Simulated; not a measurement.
# TiO₂: single-point calculation

TiO₂ (C2/c, 6 atoms in the cell), computed with DFT PBE+U, scalar-relativistic, plane waves, PAW, Ueff = 4 eV on Ti d, no spin polarisation.

The structure derives from a Materials Project entry. It belongs to a series of runs on one base structure; here: the database's cell and atoms. Figures and captions count atoms from 1; the log counts them from 0 in places.

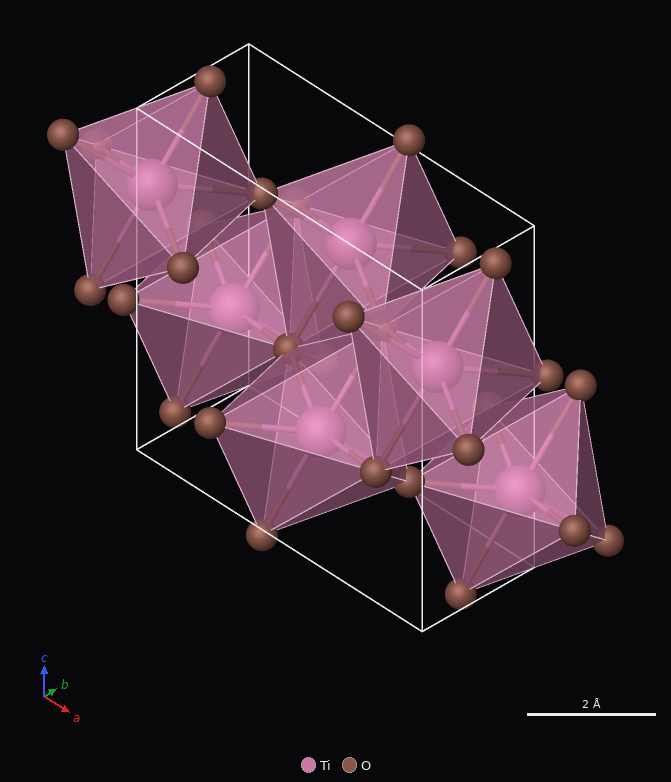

The structure as given in the input (polyhedral view of the cell 2 times as large as that of the calculation, set on its symmetry axes, seen slightly off an axis; polyhedra are completed across the faces of the cell).

The input:
```yaml
crystal:
  lattice:
    - [2.706034, -2.706655, 0.0]
    - [2.706034, 2.706655, 0.0]
    - [-2.633531, 0.0, 4.796637]
  atoms:
    - { symbol: Ti, position: [0.13411, 0.86589, 0.25] }
    - { symbol: Ti, position: [0.86589, 0.13411, 0.75] }
    - { symbol: O, position: [0.331221, 0.088755, 0.667149] }
    - { symbol: O, position: [0.668779, 0.911245, 0.332851] }
    - { symbol: O, position: [0.911245, 0.668779, 0.832851] }
    - { symbol: O, position: [0.088755, 0.331221, 0.167149] }
basis:
  ecutwfc: 420
kpoints:
  mp_grid: { grid: [6, 6, 6] }
hamiltonian:
  xc: pbe
  hubbard: { sites: [{ species: Ti, l: d, u_eff: 4.0 }] }
scf:
  occupations: { method: gaussian, width: 0.02 }
output:
  forces: true
  stress: true
  eigenvalues: true
  populations: true
```

Machine: 1 thread of Intel Xeon (Granite Rapids), 32 GiB of memory available, shared host.

Launch command:
```bash
dft run input.yaml --threads 1 --pin off --max-ram 2560MiB --backend cpu --events-out ev --progress --plain --runs-dir out
```

The program's output:
```
Ti: projections on atomic orbitals take those of the free atom [Ne] 3s2 3p6 3d2 4s2, of charge +0.00 (hamiltonian.pseudopotentials.projection_atoms); the dataset's partial waves leave at most 4.1e-7 of an orbital's norm unspanned inside its sphere
O: projections on atomic orbitals take those of the free atom [He] 2s2 2p4, of charge +0.00 (hamiltonian.pseudopotentials.projection_atoms); the dataset's partial waves leave at most 1.9e-8 of an orbital's norm unspanned inside its sphere
Engine: dft, x86_64-unknown-linux-gnu
Pseudopotentials: kind: paw
Pseudopotential: Ti, paw, valence charge 12, recommended cutoff 420 eV (normal), Ti.paw
Pseudopotential: O, paw, valence charge 6, recommended cutoff 420 eV (normal), O.paw
Functional definition: PBE
  parameter kappa = 0.804
  parameter beta = 0.06672455060314922
  exchange = pbe_x(kappa = kappa, mu = beta*pi^2/3)
  correlation = pbe_c(beta = beta)
Crystal: 6 atoms, lattice volume = 70.264 Å³
Basis set: ecut = 420 eV, 1363 PW (Γ), exchange–correlation on 54×54×80 points (8 copies of the dense FFT grid, shifted against one another)
Bands: 30, of which v1, the nominal top of the filled ones, is band 24 counted from 1 (23 counted from 0)
Symmetry: 4 space group operations
Space group: C2/c (ITA 15), of the structure as read, at distance tolerance 4.1e-5 Å
k-points: 68 of 216
Non-local potential: Ti, projectors of the file, l = 0: 3, l = 1: 2, l = 2: 3, l = 3: 1
Non-local potential: O, projectors of the file, l = 0: 2, l = 1: 2, l = 2: 1
PAW form: soft (Blöchl's): semilocal exchange-correlation on the pseudo side does not see the compensation charge
PAW one-centre angular grid: Ti, 590 points (default); XC on 64 Gauss nodes
PAW one-centre angular grid: O, 110 points (default); XC on 64 Gauss nodes
Initial density: superposition of atomic densities (chi_scale 0.1, normalization cell, long waves of neutral atoms under a Hubbard term (reshape's long-wave potential 0.00 eV rms, cloud 2.26 Å wide))
Initial wavefunctions: pseudopotential atomic-orbital guess
Functional: x = pbe(κ = 0.804, μ = 0.2195149727645171), c = pbe(β = 0.06672455060314922)
SCF iter   1: F=—  HF=-7271.660280 eV  |F-HF|=—  |Δ(HF+E_count)|=         —  Δρ=8.92e-2  dr2=6.01e0  ethr=3.10e-3  ⟨swp⟩=5.4  Hψ=8197  notcnv=0
preconditioner: auto → Resta (q_TF=auto, 2.560 Å⁻¹)  ε∞=6.7  [insulator: Δε(μ)=3.440 eV  Ē_g=10.477 eV  σ=0.020 eV  W_gap=1.00  n_scr=18 (ndim 8)  ℏωp=25.1 eV  f_vac=0.000  D(μ)=0.00/eV (n_scr^D=0)  ε∞_Penn≈6.7]
SCF iter   2: F=—  HF=-7270.898445 eV  |F-HF|=—  |Δ(HF+E_count)|=   7.62e-1  Δρ=5.21e-2  dr2=1.35e0  ethr=3.10e-3  ⟨swp⟩=2.7  Hψ=4063  notcnv=0  defer=115
SCF iter   3: F=—  HF=-7270.796749 eV  |F-HF|=—  |Δ(HF+E_count)|=   1.02e-1  Δρ=2.39e-2  dr2=3.89e-1  ethr=2.80e-3  ⟨swp⟩=2.2  Hψ=3026  notcnv=0  defer=115
SCF iter   4: F=—  HF=-7270.821901 eV  |F-HF|=—  |Δ(HF+E_count)|=   2.52e-2  Δρ=6.54e-3  dr2=4.69e-2  ethr=8.11e-4  ⟨swp⟩=2.1  Hψ=2956  notcnv=0  defer=113
SCF iter   5: F=—  HF=-7270.826879 eV  |F-HF|=—  |Δ(HF+E_count)|=   4.98e-3  Δρ=1.81e-3  dr2=4.51e-3  ethr=9.78e-5  ⟨swp⟩=2.2  Hψ=3288  notcnv=0  defer=110
SCF iter   6: F=—  HF=-7270.830498 eV  |F-HF|=—  |Δ(HF+E_count)|=   3.62e-3  Δρ=5.82e-4  dr2=2.30e-4  ethr=9.39e-6  ⟨swp⟩=2.0  Hψ=3240  notcnv=0  defer=110
SCF iter   7: F=—  HF=-7270.830650 eV  |F-HF|=—  |Δ(HF+E_count)|=   1.52e-4  Δρ=9.90e-5  dr2=6.61e-6  ethr=4.79e-7  ⟨swp⟩=2.0  Hψ=2696  notcnv=0  defer=110
SCF iter   8: F=—  HF=-7270.830666 eV  |F-HF|=—  |Δ(HF+E_count)|=   1.52e-5  Δρ=5.11e-5  dr2=1.90e-6  ethr=1.38e-8  ⟨swp⟩=2.0  Hψ=3565  notcnv=0  defer=110
SCF iter   9: F=-7270.830666 eV  HF=-7270.830666 eV  |F-HF|=4.25e-8  |Δ(HF+E_count)|=   1.93e-7  Δρ=5.51e-6  dr2=2.28e-8  ethr=2.08e-10  ⟨swp⟩=8.9  Hψ=9843  notcnv=0
SCF 1 converged in 9 iterations: F = -7270.830666 eV  dr2 = 2.28e-8
  greatest PAW one-centre occupation: 0.999 electrons in one spin orbital (limit 2), on the Ti atom at site 1 (counted from 0), in its partial waves of l = 0
```

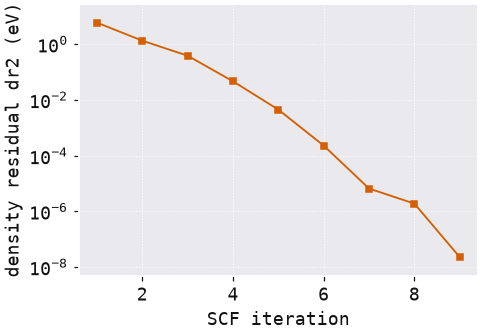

Convergence of the self-consistent field: density residual dr2 against the SCF iteration. The residual falls at every step.

```
SCF converged after 9 iterations
Free energy (F): -7270.830666 eV
Harris-Foulkes:  -7270.830666 eV  (|F-HF|=4.25e-8)
Internal energy: -7270.830666 eV  (E = F + TS)
E sigma→0 (E₀):  -7270.830666 eV
Fermi energy:    8.518036 eV
--- Per-component energies (eV) ---
  E_band       = -476.019595
  E_kinetic    = 1244.276911
  E_local      = -3602.669074  (includes V_loc(G=0)·N_el)
  E_nonlocal   = 193.518178
  E_hartree    = 1390.522614
  E_xc         = -492.633348
  E_vxc        = -623.763425  (∫ρ·V_xc dr)
  E_hubbard    = 6.434924  (on-site DFT+U / exact-exchange correction)
  E_vhub       = 4.508093  (the Hubbard potential's part of the band-sum identity)
  E_paw        = -2720.217448  (= ΣΔE_a)
  E_vpaw       = -472.949018  (= ΣTr[D̂ρ^β])
  E_aug_tail   = 0.010239  (compensation charges beyond the density's cutoff)
  E_ewald      = -3290.073663
  E_smearing   = -0.000000  (= −TS)
  E_closure    = -0.000000  (closes the sum)
  Σ components = -7270.830666   (vs F -7270.830666, Δ=0.00e0)
--- Forces (eV/Å), atoms counted from 1 ---
  atom   1  Ti     0.00000000     0.13991085     0.00000000
  atom   2  Ti     0.00000000    -0.13991085     0.00000000
  atom   3  O     -0.02883940    -0.00338760    -0.16597413
  atom   4  O      0.02883940     0.00338760     0.16597413
  atom   5  O      0.02883940    -0.00338760     0.16597413
  atom   6  O     -0.02883940     0.00338760    -0.16597413
  max |Σ_I F_I| component: 0.00e0 eV/Å
--- Stress (GPa, compression-positive) ---
        1.455711       0.000000       0.062459
        0.000000       1.389581       0.000000
        0.062459       0.000000       1.421104
  P = ⅓ Tr σ = 1.4221 GPa (14.221 kbar)
--- Band table (eV; the first three rows and the last of 68) ---
  k-point 0: bands = ["-50.2733", "-50.2209", "-26.6434", "-26.4434", "-26.4426", "-26.3855", "-26.3825", "-26.3114", "-10.3925", "-9.2568", "-9.1951", "-8.8228", "3.4252", "3.5401", "3.5469", "3.7833", "5.1267", "5.2209", "5.2262", "6.4187", "6.4640", "6.4706", "6.7795", "6.7823", "9.8024", "10.4591", "11.3624", "11.3721", "11.4706", "11.4800"]
  k-point 1: bands = ["-50.2699", "-50.2244", "-26.6221", "-26.4494", "-26.4489", "-26.3804", "-26.3767", "-26.3334", "-10.3149", "-9.3214", "-9.1875", "-8.8578", "3.4946", "3.5502", "3.5629", "3.6693", "5.2315", "5.2457", "5.3704", "6.2429", "6.2898", "6.2940", "6.9017", "6.9037", "9.8438", "10.4122", "11.3289", "11.3415", "11.5209", "11.5285"]
  k-point 2: bands = ["-50.2606", "-50.2341", "-26.5635", "-26.4591", "-26.4590", "-26.4009", "-26.3674", "-26.3651", "-10.1027", "-9.5255", "-9.1371", "-8.9462", "3.5627", "3.5653", "3.5791", "3.6298", "5.3004", "5.3095", "5.6884", "5.9465", "6.0442", "6.0465", "7.0268", "7.0278", "9.9586", "10.2865", "11.3102", "11.3194", "11.5709", "11.5856"]
  k-point 67: bands = ["-50.2428", "-50.2428", "-26.6030", "-26.6030", "-26.4751", "-26.4751", "-26.3419", "-26.3419", "-9.0421", "-9.0421", "-8.7715", "-8.7715", "2.8673", "2.8673", "3.1143", "3.1143", "3.6592", "3.6592", "4.6776", "4.6776", "5.2670", "5.2670", "7.2110", "7.2110", "10.8771", "10.8771", "11.2630", "11.2630", "12.0300", "12.0300"]
Occupation matrices written to [file]
--- Löwdin populations: 6 sites ---
  site symbol       q [e]
     0     Ti     10.4782
     1     Ti     10.4782
     2      O      6.7139
     3      O      6.7139
     4      O      6.7139
     5      O      6.7139
  spilling = 0.003918 (of n_electrons = 48.000000)
```

File populations.tsv:
```
# site	symbol	l	j	q
# orbitals = lowdin
# n_electrons = 48.000000
# spilling = 0.003918
# projection_atom_Ti: [Ne] 3s2 3p6 3d2 4s2
# projection_atom_O: [He] 2s2 2p4
0	Ti	0_3S	-	1.931397
0	Ti	0_4S	-	0.444800
0	Ti	1_3P	-	5.986883
0	Ti	2_3D	-	2.115078
1	Ti	0_3S	-	1.931397
1	Ti	0_4S	-	0.444800
1	Ti	1_3P	-	5.986883
1	Ti	2_3D	-	2.115078
2	O	0_2S	-	1.760948
2	O	1_2P	-	4.952956
3	O	0_2S	-	1.760948
3	O	1_2P	-	4.952956
4	O	0_2S	-	1.760948
4	O	1_2P	-	4.952956
5	O	0_2S	-	1.760948
5	O	1_2P	-	4.952956
```

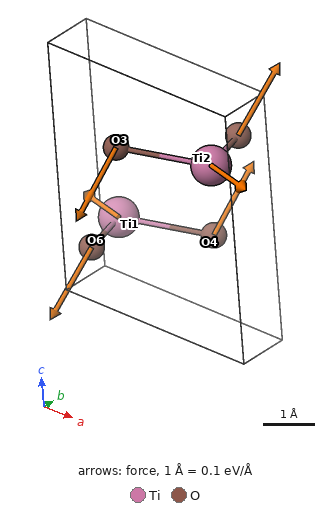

Forces on the atoms as orange arrows (ball-and-stick view of the cell of the calculation, seen slightly off an axis; atoms are numbered from 1 in the order of the input). The largest act on all 4 O atoms (0.17 eV/Å); Ti1, Ti2 (0.14 eV/Å). The geometry is not a stationary point of this energy.

Summary:

```json
{"quantity": "outcome", "value": "converged"}
{"quantity": "space group (tolerance 0.01 Å)", "value": "C2/c (15)"}
{"quantity": "electrons treated", "value": "48"}
{"quantity": "free energy", "value": "−7270.8307 eV"}
{"quantity": "Fermi energy", "value": "8.518 eV"}
{"quantity": "gap on the k-point mesh", "value": "2.57 eV"}
{"quantity": "pressure", "value": "1.42 GPa"}
{"quantity": "largest force (length of the vector)", "value": "0.168 eV/Å"}
{"quantity": "wall time", "value": "6.7 s"}
{"quantity": "peak memory", "value": "0.54 GiB"}
```
